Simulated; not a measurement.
# NHSe (singlet): PBE, BLYP, r2SCAN, B97M-V, PBE0, B3LYP, wB97M-V, B2PLYP over vertical spin and charge gaps, def2-QZVPP

How well do these functionals follow the top wave-function level for NHSe (singlet) over vertical spin and charge gaps?

Method: def2-QZVPP, all electrons in the functionals, frozen cores in the correlation of double hybrids and RPA; program: unnamed code, Gaussian basis.

To be run: PBE, BLYP, r2SCAN, B97M-V, PBE0, B3LYP, wB97M-V, B2PLYP, at charge 0, singlet; charge 0, triplet; charge 1, doublet (not every functional at every point).

5 further runs of the same task are left out: 5 set aside as unsound or not needed.

### 1 The system

The geometry is a PBE0/def2-TZVP stationary point (not a proven minimum). No spin-orbit coupling is included. The filled d shell of Se may be among the frozen orbitals whatever the setting's name suggests; the logs give the count.

3 atoms, charge 0, spin multiplicity 1.

Atoms are counted from 1 here; the program's logs count them from 0.

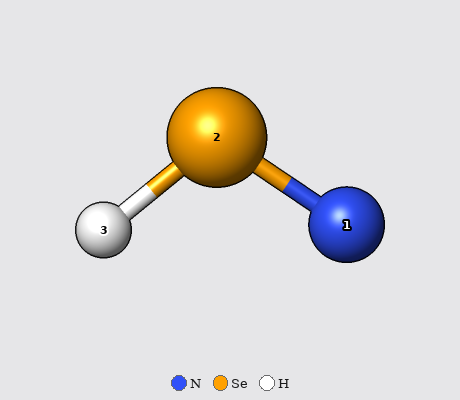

The structure; nitrogen blue, selenium orange, hydrogen white; atoms are numbered from 1 in the order of the file.

Coordinates:

```
N     0.00000    0.08744    1.40420
Se    0.00000   -0.03343   -0.23898
H     0.00000    1.40412   -0.79201
```

No dispersion term is added; B97M-V, wB97M-V hold VV10 nonlocal correlation. B3LYP takes the VWN-RPA correlation.

The geometry shown and the zero of energy belong to the point charge 0, singlet. The yardstick, RCCSD(T), and other wave-function levels (R restricted, U unrestricted, valence and pair active spaces) come from earlier runs.

### 2 PBE, charge 0, singlet

Contents of in.yaml:

```yaml
crystal:
  periodic: [false, false, false]
  atoms:
    - {symbol: N, position_ang: [0.000000, 0.087442, 1.404202]}
    - {symbol: Se, position_ang: [0.000000, -0.033435, -0.238981]}
    - {symbol: H, position_ang: [0.000000, 1.404116, -0.792013]}
basis:
  gaussian: {orbitals: "def2-QZVPP.json"}
magnetization: {spin_polarized: true, initial_magnetization: 0}
hamiltonian: {xc: {name: PBE}}
output: {orbitals: {seedname: orbitals}}
```

Run with:

```
dft run in.yaml --threads 1 --pin off --events-out ev --progress --plain --max-ram 2393MiB
```

Output:

```text
Functional definition: PBE
  name "PBE"
  cite "Perdew, Burke & Ernzerhof, Phys. Rev. Lett. 77, 3865 (1996) doi:10.1103/PhysRevLett.77.3865"
  parent pbe
  parameter kappa = 0.804
  parameter beta = 0.06672455060314922
  exchange = pbe_x(kappa = kappa, mu = beta*pi^2/3)
  correlation = pbe_c(beta = beta)
733 factors; their error is unknown
mean field evaluation 1: about -66826.4540 eV, gradient 6.3e1 eV
mean field evaluation 2: about -66672.6870 eV, gradient 1.4e2 eV
mean field evaluation 4: about -66842.6810 eV, gradient 1.3e1 eV
mean field evaluation 8: about -66843.3156 eV, gradient 4.0e-2 eV
mean field evaluation 16: about -66843.3110 eV, gradient 5.8e-6 eV
mean field evaluation 32: about -66842.2895 eV, gradient 1.2e1 eV
mean field evaluation 64: about -66839.8458 eV, gradient 1.4e0 eV
mean field -66843.33530139 eV, -2456.4472642861 hartree, gradient 1.9e-5 eV, S^2 0.280221; 11 other end points of the search recorded, 0 dependent functions left out
reference -66843.33533384 eV, -2456.4472654787 hartree; 21, 21 occupied and 155, 155 virtual orbitals, 733 factors
Total energy: -66843.33533384 eV, -2456.4472654787 hartree
```

Run time: 34 s. Hardware: 1 thread of Arm Neoverse N1, shared host; peak memory 0.33 GiB.

From the report: ⟨S²⟩ of the determinant 0.280 (pure singlet: 0.00).

### 3 PBE, charge 0, triplet

in.yaml, as its differences from that of step 2:

```diff
@@ -8,3 +8,3 @@
   gaussian: {orbitals: "def2-QZVPP.json"}
-magnetization: {spin_polarized: true, initial_magnetization: 0}
+magnetization: {spin_polarized: true, initial_magnetization: 2}
 hamiltonian: {xc: {name: PBE}}
```

The command is unchanged.

Output:

```text
Functional definition: PBE
  name "PBE"
  cite "Perdew, Burke & Ernzerhof, Phys. Rev. Lett. 77, 3865 (1996) doi:10.1103/PhysRevLett.77.3865"
  parent pbe
  parameter kappa = 0.804
  parameter beta = 0.06672455060314922
  exchange = pbe_x(kappa = kappa, mu = beta*pi^2/3)
  correlation = pbe_c(beta = beta)
733 factors; their error is unknown
mean field evaluation 1: about -66830.3057 eV, gradient 5.5e1 eV
mean field evaluation 2: about -66691.6388 eV, gradient 1.3e2 eV
mean field evaluation 4: about -66842.1844 eV, gradient 1.4e1 eV
mean field evaluation 8: about -66842.9365 eV, gradient 1.4e-1 eV
mean field evaluation 16: about -66842.9326 eV, gradient 1.5e-4 eV
mean field -66842.93262804 eV, -2456.4324663134 hartree, gradient 6.3e-5 eV, S^2 2.008428; 0 other end points of the search recorded, 0 dependent functions left out
reference -66842.93266062 eV, -2456.4324675108 hartree; 22, 20 occupied and 154, 156 virtual orbitals, 733 factors
Total energy: -66842.93266062 eV, -2456.4324675108 hartree
```

Run time: 7 s. Hardware: 1 thread of Arm Neoverse N1, shared host.

From the report: ⟨S²⟩ of the determinant 2.008 (pure triplet: 2.00).

From charge 0, singlet: +9.3 kcal/mol.

### 4 BLYP, charge 0, singlet

in.yaml, as its differences from that of step 3:

```diff
@@ -8,4 +8,3 @@
   gaussian: {orbitals: "def2-QZVPP.json"}
-magnetization: {spin_polarized: true, initial_magnetization: 2}
-hamiltonian: {xc: {name: PBE}}
-output: {orbitals: {seedname: orbitals}}
+magnetization: {spin_polarized: true, initial_magnetization: 0}
+hamiltonian: {xc: {name: BLYP}}
```

Same command.

Output, shortened:

```text
Functional definition: BLYP
  name "BLYP"
  cite "Becke, Phys. Rev. A 38, 3098 (1988) doi:10.1103/PhysRevA.38.3098"
  cite "Lee, Yang & Parr, Phys. Rev. B 37, 785 (1988) doi:10.1103/PhysRevB.37.785"
[...]
733 factors; their error is unknown
[...]
mean field -66855.71204480 eV, -2456.9021012170 hartree, gradient 2.2e-5 eV, S^2 0.223482; 10 other end points of the search recorded, 0 dependent functions left out
reference -66855.71231477 eV, -2456.9021111382 hartree; 21, 21 occupied and 155, 155 virtual orbitals, 733 factors
Total energy: -66855.71231477 eV, -2456.9021111382 hartree
```

It took 33 s on 1 thread of Arm Neoverse N1, shared host; peak memory 0.31 GiB.

From the report: ⟨S²⟩ of the determinant 0.223 (pure singlet: 0.00).

### 5 BLYP, charge 0, triplet

in.yaml, as its differences from that of step 4:

```diff
@@ -8,3 +8,3 @@
   gaussian: {orbitals: "def2-QZVPP.json"}
-magnetization: {spin_polarized: true, initial_magnetization: 0}
+magnetization: {spin_polarized: true, initial_magnetization: 2}
 hamiltonian: {xc: {name: BLYP}}
```

Same command.

Output:

```text
Functional definition: BLYP
  name "BLYP"
  cite "Becke, Phys. Rev. A 38, 3098 (1988) doi:10.1103/PhysRevA.38.3098"
  cite "Lee, Yang & Parr, Phys. Rev. B 37, 785 (1988) doi:10.1103/PhysRevB.37.785"
  parameter beta = 0.0042
  parameter a = 0.04918
  parameter b = 0.132
  parameter c = 0.2533
  parameter d = 0.349
  exchange = b88_x(beta = beta)
  correlation = lyp_c(a = a, b = b, c = c, d = d)
733 factors; their error is unknown
mean field evaluation 1: about -66841.3149 eV, gradient 5.8e1 eV
mean field evaluation 2: about -66696.7638 eV, gradient 1.3e2 eV
mean field evaluation 4: about -66854.4347 eV, gradient 1.5e1 eV
mean field evaluation 8: about -66855.2635 eV, gradient 1.4e-1 eV
mean field evaluation 16: about -66855.2597 eV, gradient 1.4e-4 eV
mean field -66855.25972186 eV, -2456.8854786558 hartree, gradient 2.6e-5 eV, S^2 2.008470; 0 other end points of the search recorded, 0 dependent functions left out
reference -66855.25998659 eV, -2456.8854883845 hartree; 22, 20 occupied and 154, 156 virtual orbitals, 733 factors
Total energy: -66855.25998659 eV, -2456.8854883845 hartree
```

It took 7 s on 1 thread of Arm Neoverse N1, shared host.

From the report: ⟨S²⟩ of the determinant 2.008 (pure triplet: 2.00).

From charge 0, singlet: +10.4 kcal/mol.

### 6 r2SCAN, charge 0, singlet

in.yaml, as its differences from that of step 5:

```diff
@@ -8,3 +8,3 @@
   gaussian: {orbitals: "def2-QZVPP.json"}
-magnetization: {spin_polarized: true, initial_magnetization: 2}
-hamiltonian: {xc: {name: BLYP}}
+magnetization: {spin_polarized: true, initial_magnetization: 0}
+hamiltonian: {xc: {name: r2SCAN}}
```

Launched as before.

Output, shortened:

```text
Functional definition: r2SCAN
  name "r2SCAN"
  cite "Furness, Kaplan, Ning, Perdew & Sun, J. Phys. Chem. Lett. 11, 8208 (2020) doi:10.1021/acs.jpclett.0c02405"
  cite "Furness, Kaplan, Ning, Perdew & Sun, J. Phys. Chem. Lett. 11, 9248 (2020) doi:10.1021/acs.jpclett.0c03077"
  parent r2scan
[...]
733 factors; their error is unknown
[...]
mean field -66853.48745485 eV, -2456.8203490443 hartree, gradient 5.6e-5 eV, S^2 0.532469; 5 other end points of the search recorded, 0 dependent functions left out
reference -66853.48746634 eV, -2456.8203494665 hartree; 21, 21 occupied and 155, 155 virtual orbitals, 733 factors
Total energy: -66853.48746634 eV, -2456.8203494665 hartree
```

Run time: 58 s. Hardware: 1 thread of Arm Neoverse N1, shared host; peak memory 0.33 GiB.

From the report: ⟨S²⟩ of the determinant 0.532 (pure singlet: 0.00). The determinant is far from a pure spin state, so its energy mixes those of several spin states (harmless only where they are near-degenerate, as at dissociation).

### 7 r2SCAN, charge 0, triplet

in.yaml, as its differences from that of step 6:

```diff
@@ -8,3 +8,3 @@
   gaussian: {orbitals: "def2-QZVPP.json"}
-magnetization: {spin_polarized: true, initial_magnetization: 0}
+magnetization: {spin_polarized: true, initial_magnetization: 2}
 hamiltonian: {xc: {name: r2SCAN}}
```

The command is unchanged.

Output:

```text
Functional definition: r2SCAN
  name "r2SCAN"
  cite "Furness, Kaplan, Ning, Perdew & Sun, J. Phys. Chem. Lett. 11, 8208 (2020) doi:10.1021/acs.jpclett.0c02405"
  cite "Furness, Kaplan, Ning, Perdew & Sun, J. Phys. Chem. Lett. 11, 9248 (2020) doi:10.1021/acs.jpclett.0c03077"
  parent r2scan
  parameter k0 = 0.174
  parameter k1 = 0.065
  parameter a1 = 4.9479
  exchange = r2scan_x(k0 = k0, k1 = k1, a1 = a1)
  correlation = r2scan_c
733 factors; their error is unknown
mean field evaluation 1: about -66843.1120 eV, gradient 4.8e1 eV
mean field evaluation 2: about -66735.3171 eV, gradient 1.2e2 eV
mean field evaluation 4: about -66852.9455 eV, gradient 9.2e0 eV
mean field evaluation 8: about -66853.3005 eV, gradient 7.5e-2 eV
mean field evaluation 16: about -66853.2953 eV, gradient 1.4e-4 eV
mean field -66853.29533188 eV, -2456.8132886555 hartree, gradient 6.3e-5 eV, S^2 2.019036; 0 other end points of the search recorded, 0 dependent functions left out
reference -66853.29534323 eV, -2456.8132890725 hartree; 22, 20 occupied and 154, 156 virtual orbitals, 733 factors
Total energy: -66853.29534323 eV, -2456.8132890725 hartree
```

Run time: 15 s. Hardware: 1 thread of Arm Neoverse N1, shared host.

From the report: ⟨S²⟩ of the determinant 2.019 (pure triplet: 2.00).

From charge 0, singlet: +4.4 kcal/mol.

### 8 B97M-V, charge 0, singlet

in.yaml, as its differences from that of step 7:

```diff
@@ -8,3 +8,3 @@
   gaussian: {orbitals: "def2-QZVPP.json"}
-magnetization: {spin_polarized: true, initial_magnetization: 2}
-hamiltonian: {xc: {name: r2SCAN}}
+magnetization: {spin_polarized: true, initial_magnetization: 0}
+hamiltonian: {xc: {name: B97M-V}}
```

Launched as before.

Output, shortened:

```text
Functional definition: B97M-V
  name "B97M-V"
  cite "Mardirossian & Head-Gordon, J. Chem. Phys. 142, 074111 (2015) doi:10.1063/1.4907719"
  cite "Becke, J. Chem. Phys. 107, 8554 (1997) doi:10.1063/1.475007"
  cite "Vydrov & Van Voorhis, J. Chem. Phys. 133, 244103 (2010) doi:10.1063/1.3521275"
  # Of w^i u^j: cxij and so on, Table III.
[...]
  gx(w, u) = cx00 + cx01*u + cx02*u^2 + (cx10 + cx11*u)*w
  gss(w, u) = css00 + css02*u^2 + css10*w + (css32*w^3 + css42*w^4)*u^2
  gos(w, u) = cos00 + cos01*u + cos03*u^3 + cos10*w + cos32*w^3*u^2
[...]
      + integral(e_c_pw_mod_opposite_spin*gos(b97_w_opposite, b97_u_opposite)) + vv10(b, c)
733 factors; their error is unknown
[...]
mean field -66842.36662540 eV, -2456.4116660999 hartree, gradient 2.6e-5 eV, S^2 0.225514; 8 other end points of the search recorded, 0 dependent functions left out
reference -66842.36667131 eV, -2456.4116677871 hartree; 21, 21 occupied and 155, 155 virtual orbitals, 733 factors
Total energy: -66842.36667131 eV, -2456.4116677871 hartree
```

It took 2.3 min on 1 thread of Arm Neoverse N1, shared host; peak memory 0.42 GiB.

From the report: ⟨S²⟩ of the determinant 0.226 (pure singlet: 0.00).

### 9 B97M-V, charge 0, triplet

in.yaml, as its differences from that of step 8:

```diff
@@ -8,3 +8,3 @@
   gaussian: {orbitals: "def2-QZVPP.json"}
-magnetization: {spin_polarized: true, initial_magnetization: 0}
+magnetization: {spin_polarized: true, initial_magnetization: 2}
 hamiltonian: {xc: {name: B97M-V}}
```

The command is unchanged.

Output, shortened:

```text
Functional definition: B97M-V
  name "B97M-V"
  cite "Mardirossian & Head-Gordon, J. Chem. Phys. 142, 074111 (2015) doi:10.1063/1.4907719"
  cite "Becke, J. Chem. Phys. 107, 8554 (1997) doi:10.1063/1.475007"
  cite "Vydrov & Van Voorhis, J. Chem. Phys. 133, 244103 (2010) doi:10.1063/1.3521275"
  # Of w^i u^j: cxij and so on, Table III.
[...]
  gx(w, u) = cx00 + cx01*u + cx02*u^2 + (cx10 + cx11*u)*w
  gss(w, u) = css00 + css02*u^2 + css10*w + (css32*w^3 + css42*w^4)*u^2
  gos(w, u) = cos00 + cos01*u + cos03*u^3 + cos10*w + cos32*w^3*u^2
[...]
      + integral(e_c_pw_mod_opposite_spin*gos(b97_w_opposite, b97_u_opposite)) + vv10(b, c)
733 factors; their error is unknown
[...]
mean field -66842.07531583 eV, -2456.4009606710 hartree, gradient 5.4e-5 eV, S^2 2.015821; 0 other end points of the search recorded, 0 dependent functions left out
reference -66842.07536140 eV, -2456.4009623456 hartree; 22, 20 occupied and 154, 156 virtual orbitals, 733 factors
Total energy: -66842.07536140 eV, -2456.4009623456 hartree
```

Run time: 30 s. Hardware: 1 thread of Arm Neoverse N1, shared host; peak memory 0.26 GiB.

From the report: ⟨S²⟩ of the determinant 2.016 (pure triplet: 2.00).

From charge 0, singlet: +6.7 kcal/mol.

### 10 PBE0, charge 0, singlet

in.yaml, as its differences from that of step 9:

```diff
@@ -8,3 +8,4 @@
   gaussian: {orbitals: "def2-QZVPP.json"}
-magnetization: {spin_polarized: true, initial_magnetization: 2}
-hamiltonian: {xc: {name: B97M-V}}
+magnetization: {spin_polarized: true, initial_magnetization: 0}
+hamiltonian: {xc: {name: PBE0}}
+output: {orbitals: {seedname: orbitals}}
```

Launched as before.

Output:

```text
Functional definition: PBE0
  name "PBE0"
  cite "Adamo & Barone, J. Chem. Phys. 110, 6158 (1999) doi:10.1063/1.478522"
  cite "Perdew, Burke & Ernzerhof, Phys. Rev. Lett. 77, 3865 (1996) doi:10.1103/PhysRevLett.77.3865"
  parent pbe
  parameter a = 0.25
  parameter kappa = 0.804
  parameter beta = 0.06672455060314922
  exchange = (1 - a)*pbe_x(kappa = kappa, mu = beta*pi^2/3) + a*exact_x
  correlation = pbe_c(beta = beta)
795 factors; their error is unknown
mean field evaluation 1: about -66834.2174 eV, gradient 5.0e1 eV
mean field evaluation 2: about -66753.7499 eV, gradient 1.1e2 eV
mean field evaluation 4: about -66844.6333 eV, gradient 6.2e0 eV
mean field evaluation 8: about -66844.7522 eV, gradient 1.1e-1 eV
mean field evaluation 16: about -66844.9542 eV, gradient 7.3e-5 eV
mean field evaluation 32: about -66834.2174 eV, gradient 5.0e1 eV
mean field -66845.04173871 eV, -2456.5099747011 hartree, gradient 1.1e-5 eV, S^2 0.476994; 6 other end points of the search recorded, 0 dependent functions left out
reference -66845.04176241 eV, -2456.5099755720 hartree; 21, 21 occupied and 155, 155 virtual orbitals, 795 factors
Total energy: -66845.04176241 eV, -2456.5099755720 hartree
```

Run time: 34 s. Hardware: 1 thread of Arm Neoverse N1, shared host; peak memory 0.37 GiB.

From the report: ⟨S²⟩ of the determinant 0.477 (pure singlet: 0.00).

### 11 PBE0, charge 0, triplet

in.yaml, as its differences from that of step 10:

```diff
@@ -8,3 +8,3 @@
   gaussian: {orbitals: "def2-QZVPP.json"}
-magnetization: {spin_polarized: true, initial_magnetization: 0}
+magnetization: {spin_polarized: true, initial_magnetization: 2}
 hamiltonian: {xc: {name: PBE0}}
```

The command is unchanged.

Output:

```text
Functional definition: PBE0
  name "PBE0"
  cite "Adamo & Barone, J. Chem. Phys. 110, 6158 (1999) doi:10.1063/1.478522"
  cite "Perdew, Burke & Ernzerhof, Phys. Rev. Lett. 77, 3865 (1996) doi:10.1103/PhysRevLett.77.3865"
  parent pbe
  parameter a = 0.25
  parameter kappa = 0.804
  parameter beta = 0.06672455060314922
  exchange = (1 - a)*pbe_x(kappa = kappa, mu = beta*pi^2/3) + a*exact_x
  correlation = pbe_c(beta = beta)
795 factors; their error is unknown
mean field evaluation 1: about -66836.9536 eV, gradient 4.1e1 eV
mean field evaluation 2: about -66787.8597 eV, gradient 9.4e1 eV
mean field evaluation 4: about -66844.5389 eV, gradient 5.1e0 eV
mean field evaluation 8: about -66844.6525 eV, gradient 7.6e-2 eV
mean field evaluation 16: about -66844.8550 eV, gradient 3.2e-4 eV
mean field -66844.85504698 eV, -2456.5031139066 hartree, gradient 5.6e-5 eV, S^2 2.016255; 0 other end points of the search recorded, 0 dependent functions left out
reference -66844.85507151 eV, -2456.5031148079 hartree; 22, 20 occupied and 154, 156 virtual orbitals, 795 factors
Total energy: -66844.85507151 eV, -2456.5031148079 hartree
```

Run time: 10 s. Hardware: 1 thread of Arm Neoverse N1, shared host; peak memory 0.34 GiB.

From the report: ⟨S²⟩ of the determinant 2.016 (pure triplet: 2.00).

From charge 0, singlet: +4.3 kcal/mol.

### 12 B3LYP, charge 0, singlet

in.yaml, as its differences from that of step 11:

```diff
@@ -8,4 +8,3 @@
   gaussian: {orbitals: "def2-QZVPP.json"}
-magnetization: {spin_polarized: true, initial_magnetization: 2}
-hamiltonian: {xc: {name: PBE0}}
-output: {orbitals: {seedname: orbitals}}
+magnetization: {spin_polarized: true, initial_magnetization: 0}
+hamiltonian: {xc: {name: B3LYP}}
```

The command is unchanged.

Output, shortened:

```text
Functional definition: B3LYP
  name "B3LYP"
  cite "Stephens, Devlin, Chabalowski & Frisch, J. Phys. Chem. 98, 11623 (1994) doi:10.1021/j100096a001"
  cite "Becke, Phys. Rev. A 38, 3098 (1988) doi:10.1103/PhysRevA.38.3098"
  cite "Lee, Yang & Parr, Phys. Rev. B 37, 785 (1988) doi:10.1103/PhysRevB.37.785"
  cite "Vosko, Wilk & Nusair, Can. J. Phys. 58, 1200 (1980) doi:10.1139/p80-159"
[...]
788 factors; their error is unknown
[...]
mean field -66855.62904697 eV, -2456.8990511033 hartree, gradient 7.5e-6 eV, S^2 0.368593; 5 other end points of the search recorded, 0 dependent functions left out
reference -66855.62924538 eV, -2456.8990583947 hartree; 21, 21 occupied and 155, 155 virtual orbitals, 788 factors
Total energy: -66855.62924538 eV, -2456.8990583947 hartree
```

Run time: 37 s. Hardware: 1 thread of Arm Neoverse N1, shared host; peak memory 0.37 GiB.

From the report: ⟨S²⟩ of the determinant 0.369 (pure singlet: 0.00).

### 13 B3LYP, charge 0, triplet

in.yaml, as its differences from that of step 12:

```diff
@@ -8,3 +8,3 @@
   gaussian: {orbitals: "def2-QZVPP.json"}
-magnetization: {spin_polarized: true, initial_magnetization: 0}
+magnetization: {spin_polarized: true, initial_magnetization: 2}
 hamiltonian: {xc: {name: B3LYP}}
```

Launched as before.

Output, shortened:

```text
Functional definition: B3LYP
  name "B3LYP"
  cite "Stephens, Devlin, Chabalowski & Frisch, J. Phys. Chem. 98, 11623 (1994) doi:10.1021/j100096a001"
  cite "Becke, Phys. Rev. A 38, 3098 (1988) doi:10.1103/PhysRevA.38.3098"
  cite "Lee, Yang & Parr, Phys. Rev. B 37, 785 (1988) doi:10.1103/PhysRevB.37.785"
  cite "Vosko, Wilk & Nusair, Can. J. Phys. 58, 1200 (1980) doi:10.1139/p80-159"
[...]
788 factors; their error is unknown
[...]
mean field -66855.34572288 eV, -2456.8886391348 hartree, gradient 5.5e-5 eV, S^2 2.013908; 0 other end points of the search recorded, 0 dependent functions left out
reference -66855.34592262 eV, -2456.8886464751 hartree; 22, 20 occupied and 154, 156 virtual orbitals, 788 factors
Total energy: -66855.34592262 eV, -2456.8886464751 hartree
```

Wall time 11 s (1 thread of Arm Neoverse N1, shared host); peak memory 0.34 GiB.

From the report: ⟨S²⟩ of the determinant 2.014 (pure triplet: 2.00).

From charge 0, singlet: +6.5 kcal/mol.

### 14 wB97M-V, charge 0, singlet

in.yaml, as its differences from that of step 13:

```diff
@@ -8,3 +8,4 @@
   gaussian: {orbitals: "def2-QZVPP.json"}
-magnetization: {spin_polarized: true, initial_magnetization: 2}
-hamiltonian: {xc: {name: B3LYP}}
+magnetization: {spin_polarized: true, initial_magnetization: 0}
+hamiltonian: {xc: {name: wB97M-V}}
+output: {orbitals: {seedname: orbitals}}
```

Launched as before.

Output, shortened:

```text
Functional definition: wB97M-V
  name "wB97M-V"
  cite "Mardirossian & Head-Gordon, J. Chem. Phys. 144, 214110 (2016) doi:10.1063/1.4952647"
  cite "Becke, J. Chem. Phys. 107, 8554 (1997) doi:10.1063/1.475007"
  cite "Vydrov & Van Voorhis, J. Chem. Phys. 133, 244103 (2010) doi:10.1063/1.3521275"
  # Of w^i u^j: cxij and so on, Table III.
[...]
  gx(w, u) = 1 - cx + cx01*u + cx10*w
  gss(w, u) = css00 + css04*u^4 + css10*w + css20*w^2 + css43*w^4*u^3
  gos(w, u) = cos00 + cos10*w + (cos20 + cos21*u)*w^2 + (cos60 + cos61*u)*w^6
[...]
      + integral(e_c_pw_mod_opposite_spin*gos(b97_w_opposite, b97_u_opposite)) + vv10(b, c)
770 factors; their error is unknown
135 factors; integrals over basis functions are off by at most 7.9e-5 eV
[...]
mean field -66850.23766304 eV, -2456.7009213981 hartree, gradient 9.5e-6 eV, S^2 0.010614; 5 other end points of the search recorded, 0 dependent functions left out
reference -66850.23770006 eV, -2456.7009227585 hartree; 21, 21 occupied and 155, 155 virtual orbitals, 770 factors
Total energy: -66850.23770006 eV, -2456.7009227585 hartree
```

Run time: 2.9 min. Hardware: 1 thread of Arm Neoverse N1, shared host; peak memory 0.63 GiB.

From the report: ⟨S²⟩ of the determinant 0.011 (pure singlet: 0.00).

(Part 1 of 2 ends here.)
